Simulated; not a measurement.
# Al2O3 (R-3c): the host for defect calculations, part 2 of 2

Aim: the runs on the perfect crystal Al2O3 (R-3c) that a defect calculation needs first.

Plane-wave PAW DFT, PBEsol; relaxation of the host's cell and atoms; PAW set soft_1 (the session's first sound run).

So far. Step 3 (Dielectric tensors of the host): The principal values of the electronic dielectric tensor are 3.26, 3.29 and 3.29. The principal values of the static dielectric tensor are 9.66, 9.66 and 11.75.

### 4. Defect free supercell relaxed in its symmetry

This step: plane-wave PAW DFT, PBEsol; relaxation of the defect-free supercell in its symmetry; PAW set soft_1.

System of this step: Al2O3 (R-3c). The cell holds 80 atoms: 32 Al and 48 O. Its edges and angles: a = 10.278 Å, b = 10.278 Å, c = 10.278 Å, α = 55.3°, β = 55.3°, γ = 55.3°.

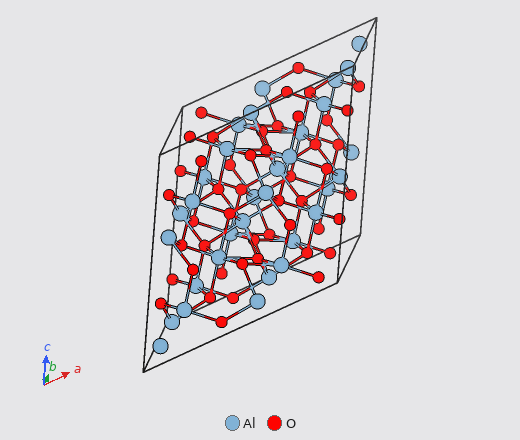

The cell of this step (aluminium light blue, oxygen red). Bonds to atoms that aren't drawn are left out.

pristine.symmetric/input.yaml reads:

```yaml
crystal:
  lattice:
    - [4.7733053288, 2.7558691165, 8.6752450671]
    - [-4.7733053288, 2.7558691165, 8.6752450671]
    - [0.0, -5.511738233, 8.6752450671]
  atoms:
    - { symbol: Al, position: [0.3239765988, 0.3239765988, 0.3239765988] }
    - { symbol: Al, position: [0.4260234012, 0.4260234012, 0.4260234012] }
    - { symbol: Al, position: [0.0739765988, 0.0739765988, 0.0739765988] }
    - { symbol: Al, position: [0.1760234012, 0.1760234012, 0.1760234012] }
    - { symbol: O, position: [0.2220841527, 0.0279158473, 0.375] }
    - { symbol: O, position: [0.4720841527, 0.125, 0.2779158473] }
    - { symbol: O, position: [0.0279158473, 0.375, 0.2220841527] }
    - { symbol: O, position: [0.375, 0.2220841527, 0.0279158473] }
    - { symbol: O, position: [0.125, 0.2779158473, 0.4720841527] }
    - { symbol: O, position: [0.2779158473, 0.4720841527, 0.125] }
    - { symbol: Al, position: [0.3239765988, 0.3239765988, 0.8239765989] }
    - { symbol: Al, position: [0.4260234012, 0.4260234012, 0.9260234012] }
    - { symbol: Al, position: [0.0739765988, 0.0739765988, 0.5739765988] }
    - { symbol: Al, position: [0.1760234012, 0.1760234012, 0.6760234012] }
    - { symbol: O, position: [0.2220841527, 0.0279158473, 0.875] }
    - { symbol: O, position: [0.4720841527, 0.125, 0.7779158473] }
    - { symbol: O, position: [0.0279158473, 0.375, 0.7220841527] }
    - { symbol: O, position: [0.375, 0.2220841527, 0.5279158473] }
    - { symbol: O, position: [0.125, 0.2779158473, 0.9720841527] }
    - { symbol: O, position: [0.2779158473, 0.4720841527, 0.625] }
    - { symbol: Al, position: [0.3239765988, 0.8239765989, 0.3239765988] }
    - { symbol: Al, position: [0.4260234012, 0.9260234012, 0.4260234012] }
    - { symbol: Al, position: [0.0739765988, 0.5739765988, 0.0739765988] }
    - { symbol: Al, position: [0.1760234012, 0.6760234012, 0.1760234012] }
    - { symbol: O, position: [0.2220841527, 0.5279158473, 0.375] }
    - { symbol: O, position: [0.4720841527, 0.625, 0.2779158473] }
    - { symbol: O, position: [0.0279158473, 0.875, 0.2220841527] }
    - { symbol: O, position: [0.375, 0.7220841527, 0.0279158473] }
    - { symbol: O, position: [0.125, 0.7779158473, 0.4720841527] }
    - { symbol: O, position: [0.2779158473, 0.9720841527, 0.125] }
    - { symbol: Al, position: [0.3239765988, 0.8239765989, 0.8239765989] }
    - { symbol: Al, position: [0.4260234012, 0.9260234012, 0.9260234012] }
    - { symbol: Al, position: [0.0739765988, 0.5739765988, 0.5739765988] }
    - { symbol: Al, position: [0.1760234012, 0.6760234012, 0.6760234012] }
    - { symbol: O, position: [0.2220841527, 0.5279158473, 0.875] }
    - { symbol: O, position: [0.4720841527, 0.625, 0.7779158473] }
    - { symbol: O, position: [0.0279158473, 0.875, 0.7220841527] }
    - { symbol: O, position: [0.375, 0.7220841527, 0.5279158473] }
    - { symbol: O, position: [0.125, 0.7779158473, 0.9720841527] }
    - { symbol: O, position: [0.2779158473, 0.9720841527, 0.625] }
    - { symbol: Al, position: [0.8239765989, 0.3239765988, 0.3239765988] }
    - { symbol: Al, position: [0.9260234012, 0.4260234012, 0.4260234012] }
    - { symbol: Al, position: [0.5739765988, 0.0739765988, 0.0739765988] }
    - { symbol: Al, position: [0.6760234012, 0.1760234012, 0.1760234012] }
    - { symbol: O, position: [0.7220841527, 0.0279158473, 0.375] }
    - { symbol: O, position: [0.9720841527, 0.125, 0.2779158473] }
    - { symbol: O, position: [0.5279158473, 0.375, 0.2220841527] }
    - { symbol: O, position: [0.875, 0.2220841527, 0.0279158473] }
    - { symbol: O, position: [0.625, 0.2779158473, 0.4720841527] }
    - { symbol: O, position: [0.7779158473, 0.4720841527, 0.125] }
    - { symbol: Al, position: [0.8239765989, 0.3239765988, 0.8239765989] }
    - { symbol: Al, position: [0.9260234012, 0.4260234012, 0.9260234012] }
    - { symbol: Al, position: [0.5739765988, 0.0739765988, 0.5739765988] }
    - { symbol: Al, position: [0.6760234012, 0.1760234012, 0.6760234012] }
    - { symbol: O, position: [0.7220841527, 0.0279158473, 0.875] }
    - { symbol: O, position: [0.9720841527, 0.125, 0.7779158473] }
    - { symbol: O, position: [0.5279158473, 0.375, 0.7220841527] }
    - { symbol: O, position: [0.875, 0.2220841527, 0.5279158473] }
    - { symbol: O, position: [0.625, 0.2779158473, 0.9720841527] }
    - { symbol: O, position: [0.7779158473, 0.4720841527, 0.625] }
    - { symbol: Al, position: [0.8239765989, 0.8239765989, 0.3239765988] }
    - { symbol: Al, position: [0.9260234012, 0.9260234012, 0.4260234012] }
    - { symbol: Al, position: [0.5739765988, 0.5739765988, 0.0739765988] }
    - { symbol: Al, position: [0.6760234012, 0.6760234012, 0.1760234012] }
    - { symbol: O, position: [0.7220841527, 0.5279158473, 0.375] }
    - { symbol: O, position: [0.9720841527, 0.625, 0.2779158473] }
    - { symbol: O, position: [0.5279158473, 0.875, 0.2220841527] }
    - { symbol: O, position: [0.875, 0.7220841527, 0.0279158473] }
    - { symbol: O, position: [0.625, 0.7779158473, 0.4720841527] }
    - { symbol: O, position: [0.7779158473, 0.9720841527, 0.125] }
    - { symbol: Al, position: [0.8239765989, 0.8239765989, 0.8239765989] }
    - { symbol: Al, position: [0.9260234012, 0.9260234012, 0.9260234012] }
    - { symbol: Al, position: [0.5739765988, 0.5739765988, 0.5739765988] }
    - { symbol: Al, position: [0.6760234012, 0.6760234012, 0.6760234012] }
    - { symbol: O, position: [0.7220841527, 0.5279158473, 0.875] }
    - { symbol: O, position: [0.9720841527, 0.625, 0.7779158473] }
    - { symbol: O, position: [0.5279158473, 0.875, 0.7220841527] }
    - { symbol: O, position: [0.875, 0.7220841527, 0.5279158473] }
    - { symbol: O, position: [0.625, 0.7779158473, 0.9720841527] }
    - { symbol: O, position: [0.7779158473, 0.9720841527, 0.625] }
basis:
  ecutwfc: 420
  xc_grid: 2
hamiltonian:
  xc: pbesol
  pseudopotentials: { kind: paw, paw: { folder: soft_1 }, xc_functional: pbe }
kpoints:
  mp_grid: { grid: [1, 1, 1] }
scf:
  occupations: { method: fermi_dirac, width: 0.01 }
  max_iter: 100
  lower_state_search: "off"
output:
  forces: true
relax:
  f_tol: 0.015
  max_steps: 60
  escape_saddle: false
checkpoint:
  write: "../pristine.symmetric.run"
  compress: false
  write_wavefunctions: false
  write_every: 100000
```

On the command line:

```
$ dft run input.yaml --threads 32 --pin off --max-ram 84787MiB --backend cuda --events-out ev --progress --plain --runs-dir out --max-vram 78GiB
```

Numbers of over 12 decimals in the logs are rounded to 6 here.

What it wrote:

```text
[...]
device memory: the entry about to start is reckoned to put 3.0 GiB on a device that reports 165.1 GiB free (of which the cap on the GPU budget leaves the run 78.0 GiB)
GPU FFT provider: cuFFT
GPU libraries: cuBLAS 13.8.1, cuFFT 12.4.0, cuSOLVER 12.3.2
GPU matrix products: emulated (plane waves: as basis.precision tells), large ones in fixed point in workspaces of 1.00 GiB
Crystal: 80 atoms, lattice volume = 684.717 Å³
Basis set: ecut = 420 eV, 13355 PW (Γ), exchange–correlation on 144×144×144 points (8 copies of the dense FFT grid, shifted against one another)
Bands: 272, of which v1, the nominal top of the filled ones, is band 192 counted from 1 (191 counted from 0)
Symmetry: 96 space group operations
[...]
k-points: 1
[...]
GPU buffer pool allocated for 373248 grid points (all kernels)
GPU transforms: local potential and band sums: pruned to the plane-wave sphere, on 72×72×72
[...]
SCF iter   1: F=—  HF=-43856.643806 eV  |Δ(HF+E_count)|=         —  Δρ=1.18e-1  dr2=9.08e1  Hψ=1155
[...]
SCF iter   7: F=-43830.696223 eV  HF=-43830.696223 eV  |Δ(HF+E_count)|=   7.15e-6  Δρ=4.47e-6  dr2=9.70e-8  Hψ=699
SCF 1 converged in 7 iterations: F = -43830.696223 eV  dr2 = 9.70e-8
[...]
relax step   1: F+E_penalty+E_count = -43830.69622320 eV  Δ(F+E_penalty+E_count) = +0.000e0 eV  max|allowed force component| = 3.414e-2 eV/Å  Δτ_max = 0.0000 Å  (7 SCF iters, dr2 threshold 5.63e-6 eV, accepted)
[...]
relax step   2: F+E_penalty+E_count = -43830.69707940 eV  Δ(F+E_penalty+E_count) = -8.562e-4 eV  max|allowed force component| = 1.643e-2 eV/Å  Δτ_max = 0.0009 Å  (4 SCF iters, accepted)
SCF iter   1: F=—  HF=-43830.695810 eV  |Δ(HF+E_count)|=         —  Δρ=9.68e-5  dr2=7.68e-5  Hψ=515
[...]
SCF iter   4: F=-43830.697384 eV  HF=-43830.697384 eV  |Δ(HF+E_count)|=   2.27e-8  Δρ=2.34e-6  dr2=2.23e-8  Hψ=661
SCF 3 converged in 4 iterations: F = -43830.697384 eV  dr2 = 2.23e-8
relax step   3: F+E_penalty+E_count = -43830.69738367 eV  Δ(F+E_penalty+E_count) = -3.043e-4 eV  max|allowed force component| = 1.061e-2 eV/Å  Δτ_max = 0.0005 Å  (4 SCF iters, accepted)
SCF converged after 4 iterations
Free energy (F): -43830.697384 eV
[...]
Internal energy: -43830.697384 eV  (E = F + TS)
E sigma→0 (E₀):  -43830.697384 eV
Fermi energy:    10.533466 eV
[...]
--- Forces (eV/Å), atoms counted from 1 ---
  atom   1  Al    -0.00000000     0.00000000    -0.01060826
  atom   2  Al    -0.00000000    -0.00000000     0.01060826
  atom   3  Al     0.00000000     0.00000000    -0.01060826
  atom   4  Al     0.00000000    -0.00000000     0.01060826
  atom   5  O     -0.00341077     0.00000000    -0.00000000
  atom   6  O     -0.00170538    -0.00295381     0.00000000
  [... 74 more lines of this table ...]
  max |Σ_I F_I| component: 8.33e-17 eV/Å
--- Relaxed structure (3 steps of the walk, 3 accepted, 0 SCFs on fresh bases) ---
  F+E_penalty+E_count = -43830.69738367 eV   max|allowed force component| = 1.061e-2 eV/Å
  atoms:
    - { symbol: Al, position: [0.323984, 0.323984, 0.323984] }
    - { symbol: Al, position: [0.426016, 0.426016, 0.426016] }
    - { symbol: Al, position: [0.073984, 0.073984, 0.073984] }
    - { symbol: Al, position: [0.176016, 0.176016, 0.176016] }
    - { symbol: O, position: [0.221941, 0.028059, 0.375] }
    - { symbol: O, position: [0.471941, 0.125000, 0.278059] }
  [... 74 more lines of this table ...]
```

Wall time 2 s (1 × NVIDIA GB200 with 32 threads of Arm Neoverse V2, shared host); peak memory 1.1 GiB.

No atom moved by 0.005 Å in the relaxation.

### 5. Defect free supercell relaxed from displaced atoms

This step: plane-wave PAW DFT, PBEsol; relaxation of the defect-free supercell from random displacements, a test of the host's stability; PAW set soft_1.

pristine.rattled/input.yaml, as its differences from pristine.symmetric/input.yaml of step 4:

```diff
@@ -102,6 +102,6 @@
   f_tol: 0.015
-  max_steps: 60
-  escape_saddle: false
+  max_steps: 120
+  random_displacement: { amplitude: 0.06, seed: 8051 }
 checkpoint:
-  write: "../pristine.symmetric.run"
+  write: "../pristine.rattled.run"
   compress: false
```

What it wrote:

```text
[...]
Crystal: 80 atoms, lattice volume = 684.717 Å³
Basis set: ecut = 420 eV, 13355 PW (Γ), exchange–correlation on 144×144×144 points (8 copies of the dense FFT grid, shifted against one another)
Bands: 272, of which v1, the nominal top of the filled ones, is band 192 counted from 1 (191 counted from 0)
Symmetry: 1 space group operations
k-points: 1
[...]
SCF iter   1: F=—  HF=-43854.729838 eV  |Δ(HF+E_count)|=         —  Δρ=1.19e-1  dr2=9.26e1  Hψ=1156
[...]
SCF iter   2: F=—  HF=-43829.768224 eV  |Δ(HF+E_count)|=    2.50e1  Δρ=4.18e-2  dr2=6.01e0  Hψ=511
[...]
SCF iter   9: F=-43828.197857 eV  HF=-43828.197857 eV  |Δ(HF+E_count)|=   1.68e-6  Δρ=4.71e-6  dr2=8.16e-8  Hψ=690
SCF 1 converged in 9 iterations: F = -43828.197857 eV  dr2 = 8.16e-8
[...]
relax step   1: F+E_penalty+E_count = -43828.19785740 eV  Δ(F+E_penalty+E_count) = +0.000e0 eV  max|allowed force component| = 1.909e0 eV/Å  Δτ_max = 0.0000 Å  (9 SCF iters, dr2 threshold 5.63e-6 eV, accepted)
[...]
relax step   2: F+E_penalty+E_count = -43829.72723977 eV  Δ(F+E_penalty+E_count) = -1.529e0 eV  max|allowed force component| = 1.196e0 eV/Å  Δτ_max = 0.0439 Å  (5 SCF iters, dr2 threshold 1.00e-4 eV, accepted)
relax step   3: F+E_penalty+E_count = -43830.69717509 eV  Δ(F+E_penalty+E_count) = -9.699e-1 eV  max|allowed force component| = 1.818e-2 eV/Å  Δτ_max = 0.0585 Å  (5 SCF iters, dr2 threshold 8.95e-5 eV, accepted)
relax step   4: F+E_penalty+E_count = -43830.69718543 eV  Δ(F+E_penalty+E_count) = -1.034e-5 eV  max|allowed force component| = 1.810e-2 eV/Å  Δτ_max = 0.0000 Å  (4 SCF iters, accepted)
[...]
SCF iter   1: F=—  HF=-43830.695850 eV  |Δ(HF+E_count)|=         —  Δρ=1.56e-4  dr2=1.38e-4  Hψ=516
[...]
SCF iter   2: F=—  HF=-43830.695813 eV  |Δ(HF+E_count)|=   3.64e-5  Δρ=8.12e-5  dr2=3.80e-5  Hψ=313
[...]
SCF iter   5: F=-43830.697492 eV  HF=-43830.697492 eV  |Δ(HF+E_count)|=   7.03e-9  Δρ=1.31e-6  dr2=8.41e-9  Hψ=681
SCF 5 converged in 5 iterations: F = -43830.697492 eV  dr2 = 8.41e-9
[...]
relax step   5: F+E_penalty+E_count = -43830.69749208 eV  Δ(F+E_penalty+E_count) = -3.067e-4 eV  max|allowed force component| = 5.650e-4 eV/Å  Δτ_max = 0.0018 Å  (5 SCF iters, accepted)
SCF converged after 5 iterations
Free energy (F): -43830.697492 eV
[...]
Internal energy: -43830.697492 eV  (E = F + TS)
E sigma→0 (E₀):  -43830.697492 eV
Fermi energy:    10.533701 eV
[...]
--- Forces (eV/Å), atoms counted from 1 ---
  atom   1  Al    -0.00027938    -0.00023500     0.00004450
  atom   2  Al    -0.00018582     0.00020048     0.00004819
  atom   3  Al     0.00025131    -0.00014974    -0.00001012
  atom   4  Al     0.00006060     0.00021304    -0.00013343
  atom   5  O     -0.00008938    -0.00012443     0.00005189
  atom   6  O     -0.00003960    -0.00006919     0.00014294
  [... 74 more lines of this table ...]
  max |Σ_I F_I| component: 7.26e-6 eV/Å
--- Relaxed structure (5 steps of the walk, 5 accepted, 0 SCFs on fresh bases) ---
  F+E_penalty+E_count = -43830.69749208 eV   max|allowed force component| = 5.650e-4 eV/Å
  atoms:
    - { symbol: Al, position: [0.324802, 0.323881, 0.323101] }
    - { symbol: Al, position: [0.426879, 0.425954, 0.425184] }
    - { symbol: Al, position: [0.074800, 0.073885, 0.073104] }
    - { symbol: Al, position: [0.176879, 0.175958, 0.175185] }
    - { symbol: O, position: [0.222772, 0.027988, 0.374144] }
    - { symbol: O, position: [0.472771, 0.124920, 0.277208] }
  [... 74 more lines of this table ...]
```

It took 2.9 s on 1 × NVIDIA GB200 with 32 threads; peak memory 1.1 GiB; 12 s of CPU time.

The steps of the relaxation:

```
step  energy less that of the first step (eV)  largest force component (eV/Å)
   1                                   0.0000                          1.9089
   2                                  -1.5294                          1.1965
   3                                  -2.4993                          0.0182
   4                                  -2.4993                          0.0181
   5                                  -2.4996                          0.0006
```

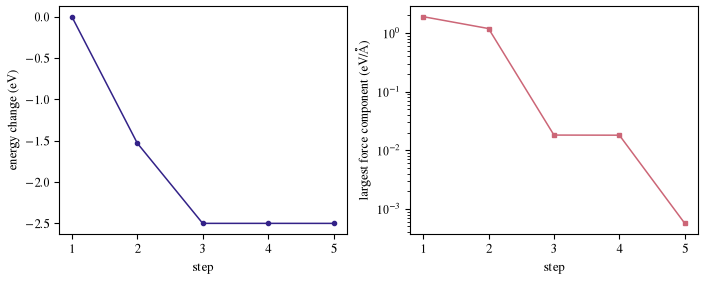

Energy and largest force along the relaxation.

The relaxation ends 31 meV an atom lower than the displaced start, with a largest force component of 5.6e-4 eV/Å.

### 6. Host on a dense mesh

This step: plane-wave PAW DFT, PBEsol; single point of the defect-free host, a test of the k-point sampling; PAW set soft_1.

System of this step: Al2O3 (R-3c). The structure is trigonal, space group R-3c (No. 167). Conventional cell: a = 4.773 Å, b = 4.773 Å, c = 13.013 Å, α = 90.00°, β = 90.00°, γ = 120.00°. Nearest to Al lie 6 O at 1.86 to 1.97 Å. O has 4 Al at 1.86 to 1.97 Å nearest. Farther neighbours and most contacts between anions are not listed.

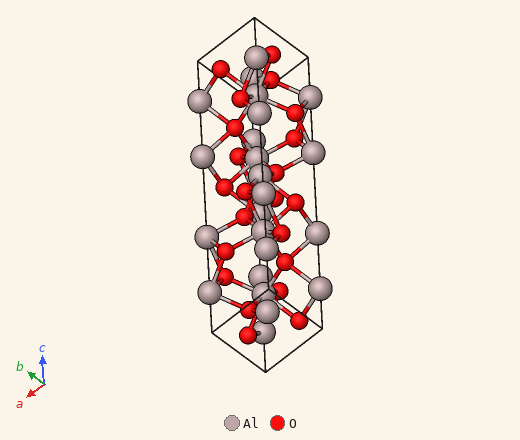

The cell of this step (aluminium light grey, oxygen red). Some periodic images of atoms are drawn too.

dense/input.yaml reads:

```yaml
crystal:
  lattice:
    - [2.3866526644, 1.3779345583, 4.3376225335]
    - [-2.3866526644, 1.3779345583, 4.3376225335]
    - [0.0, -2.7558691165, 4.3376225335]
  atoms:
    - { symbol: Al, position: [0.6479531977, 0.6479531977, 0.6479531977] }
    - { symbol: Al, position: [0.8520468023, 0.8520468023, 0.8520468023] }
    - { symbol: Al, position: [0.1479531977, 0.1479531977, 0.1479531977] }
    - { symbol: Al, position: [0.3520468023, 0.3520468023, 0.3520468023] }
    - { symbol: O, position: [0.4441683054, 0.0558316946, 0.75] }
    - { symbol: O, position: [0.9441683054, 0.25, 0.5558316946] }
    - { symbol: O, position: [0.0558316946, 0.75, 0.4441683054] }
    - { symbol: O, position: [0.75, 0.4441683054, 0.0558316946] }
    - { symbol: O, position: [0.25, 0.5558316946, 0.9441683054] }
    - { symbol: O, position: [0.5558316946, 0.9441683054, 0.25] }
basis:
  ecutwfc: 420
  xc_grid: 2
hamiltonian:
  xc: pbesol
  pseudopotentials: { kind: paw, paw: { folder: soft_1 }, xc_functional: pbe }
kpoints:
  mp_grid: { grid: [7, 7, 7] }
scf:
  occupations: { method: fermi_dirac, width: 0.01 }
  max_iter: 100
  lower_state_search: "off"
checkpoint:
  write: "../dense.run"
  compress: false
  write_wavefunctions: false
  write_every: 100000
```

On the command line:

```
$ dft run input.yaml --threads 32 --pin off --max-ram 84787MiB --backend cpu --events-out ev --progress --plain --runs-dir out
```

What it wrote:

```text
[...]
Crystal: 10 atoms, lattice volume = 85.590 Å³
Basis set: ecut = 420 eV, 1653 PW (Γ), exchange–correlation on 72×72×72 points (8 copies of the dense FFT grid, shifted against one another)
Bands: 34, of which v1, the nominal top of the filled ones, is band 24 counted from 1 (23 counted from 0)
Symmetry: 12 space group operations
[...]
k-points: 44 of 343
[...]
SCF iter   1: F=—  HF=-5482.115158 eV  |Δ(HF+E_count)|=         —  Δρ=1.18e-1  dr2=1.13e1  Hψ=7317
[...]
SCF iter   7: F=-5478.895609 eV  HF=-5478.895609 eV  |Δ(HF+E_count)|=   7.93e-7  Δρ=4.66e-6  dr2=1.38e-8  Hψ=3417
SCF 1 converged in 7 iterations: F = -5478.895609 eV  dr2 = 1.38e-8
[...]
SCF converged after 7 iterations
Free energy (F): -5478.895609 eV
[...]
Internal energy: -5478.895609 eV  (E = F + TS)
E sigma→0 (E₀):  -5478.895609 eV
Fermi energy:    10.526876 eV
[...]
```

Wall time 0.54 s (32 threads); peak memory 0.49 GiB.

### 7. Defect free supercell at the zone centre

System of this step: Al2O3 (R-3c). The cell holds 80 atoms: 32 Al and 48 O. Cell: a = 10.278 Å, b = 10.278 Å, c = 10.278 Å, α = 55.3°, β = 55.3°, γ = 55.3°.

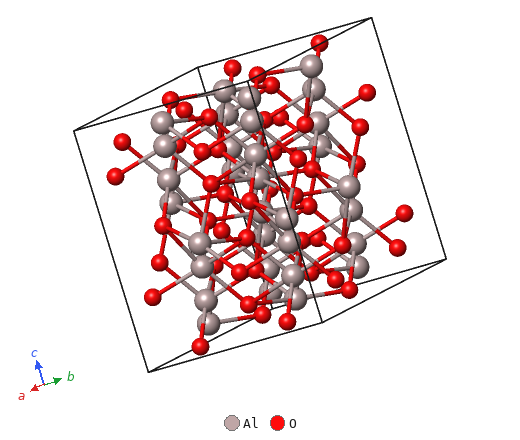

The cell of this step (aluminium light grey, oxygen red). Bonds to atoms that aren't drawn are left out.

pristine.sampling_gamma/input.yaml, as its differences from pristine.rattled/input.yaml of step 5:

```diff
@@ -98,10 +98,4 @@
   lower_state_search: "off"
-output:
-  forces: true
-relax:
-  f_tol: 0.015
-  max_steps: 120
-  random_displacement: { amplitude: 0.06, seed: 8051 }
 checkpoint:
-  write: "../pristine.rattled.run"
+  write: "../pristine.sampling_gamma.run"
   compress: false
```

On the command line:

```
$ dft run input.yaml --threads 32 --pin off --max-ram 84787MiB --backend cuda --events-out ev --progress --plain --runs-dir out --max-vram 78GiB
```

What it wrote:

```text
[...]
GPU FFT provider: cuFFT
GPU libraries: cuBLAS 13.8.1, cuFFT 12.4.0, cuSOLVER 12.3.2
[...]
Crystal: 80 atoms, lattice volume = 684.717 Å³
Basis set: ecut = 420 eV, 13355 PW (Γ), exchange–correlation on 144×144×144 points (8 copies of the dense FFT grid, shifted against one another)
Bands: 272, of which v1, the nominal top of the filled ones, is band 192 counted from 1 (191 counted from 0)
Symmetry: 96 space group operations
[...]
k-points: 1
[...]
GPU buffer pool allocated for 373248 grid points (all kernels)
[...]
SCF iter   1: F=—  HF=-43856.643805 eV  |Δ(HF+E_count)|=         —  Δρ=1.18e-1  dr2=9.08e1  Hψ=1155
[...]
SCF iter   8: F=-43830.696223 eV  HF=-43830.696223 eV  |Δ(HF+E_count)|=   3.50e-8  Δρ=5.09e-7  dr2=1.26e-9  Hψ=680
SCF 1 converged in 8 iterations: F = -43830.696223 eV  dr2 = 1.26e-9
[...]
SCF converged after 8 iterations
Free energy (F): -43830.696223 eV
[...]
Internal energy: -43830.696223 eV  (E = F + TS)
E sigma→0 (E₀):  -43830.696223 eV
Fermi energy:    10.530725 eV
[...]
```

Wall time 1.2 s (1 × NVIDIA GB200 with 32 threads); peak memory 1.1 GiB.

### 8. Results

```
primitive cell vectors, lengths                                      : 5.139, 5.139, 5.139 Å
electronic dielectric constant                                       : principal values (3.26, 3.29, 3.29)
static dielectric constant                                           : principal values (9.66, 9.66, 11.75)
gap on the k-mesh of the response run (PBEsol)                       : 6.04 eV
supercell relaxed in its symmetry less the displaced and relaxed one : 0.000 eV
energy an atom at the zone centre alone less that on the dense mesh  : 0.006 eV
```

Step 5: The energy fell by 2.500 eV from the randomly displaced start; the atoms end within 0.005 Å of the sites as typed, once the mean shift is taken out. The displaced cell ends within 0.01 eV of the symmetric one relaxed in its symmetry, so no lower structure shows in this supercell. The k-mesh can miss the band edges, so this gap is an upper bound at this level. All at zero temperature.

[Logs are printed without paths, hosts, clocks, repeated set-up lines and the standing remarks that a program may print on its own settings, such as how far it seeks lower states.]

[Hosts, paths, dates, database ids (printed as entryN), source tags and the programs' standing remarks are cut or masked in the printed files.]

[Runs of the host that timed out are not shown.]

[For some hosts the program warned that the k-mesh of the response run may be too coarse for force constants and the static dielectric constant; such warnings are not always shown.]
